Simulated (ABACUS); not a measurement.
System: bcc V, space group Im-3m (No. 229), 1 atom in the primitive cell. The cell is scaled at fixed shape and fractional positions; at the middle volume, cubic a = 3.029 Å. Method: RPBE, SG15 ONCV 1.2 PBE, collinear spin, ferromagnetic start whose moments vanish, no spin-orbit coupling, 10×10×10 k mesh, 1143 eV cutoff, Fermi-Dirac smearing of 0.05 eV (ABACUS 3.10.1).

It is a metal. At 13.89 Å³/atom some levels near the Fermi level are N single above at +1.51 eV, Γ triple above at +0.40 eV, N single below at −1.07 eV and Γ band bottom at −6.51 eV (named by k point, degeneracy and side).

> How does each level move against the Fermi level from 13.06 Å³/atom to 14.72 Å³/atom?

N single above goes from +1.73 to +1.33 eV, Γ triple above stays near +0.40 eV, N single below goes from −1.20 to −0.97 eV and Γ band bottom goes from −6.65 to −6.38 eV. The Fermi level lies 6.65 eV above the band bottom at the smallest volume and 6.38 eV at the largest, a power law of about V^−0.36.

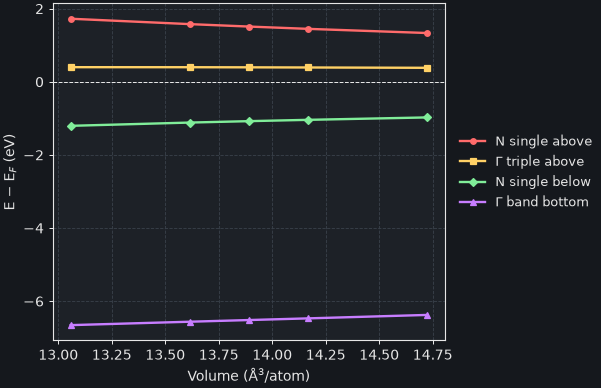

Levels at named k points against volume, from the Fermi level of each run. Each is named by its point, its degeneracy (spin aside) and its side of the Fermi level at the middle volume, where it is the nearest level on that side; the band bottom is the lowest valence level above the core-like shells.

```csv
volume,N single above (eV),Γ triple above (eV),N single below (eV),Γ band bottom (eV)
13.06 Å³/atom,1.73,0.40,−1.20,−6.65
13.61 Å³/atom,1.58,0.40,−1.11,−6.56
13.89 Å³/atom,1.51,0.40,−1.07,−6.51
14.17 Å³/atom,1.45,0.39,−1.04,−6.47
14.72 Å³/atom,1.33,0.38,−0.97,−6.38
```

The potentials were made for another functional. The Fermi level is that of this mesh and smearing. The pressure runs from 12 to −9 GPa along the series.

Wall times: RPBE equation of state (4 runs), 12 to 13 s each; RPBE band structure, 19 s. They ran on 4 MPI ranks of Intel Xeon Platinum 8259CL (Skylake/Cascade Lake). Launch command: `OMP_NUM_THREADS=1 mpirun -np 4 abacus > log`. The times give a sense of scale, and aren't a controlled comparison. The hosts were shared with other jobs, which can slow a run.
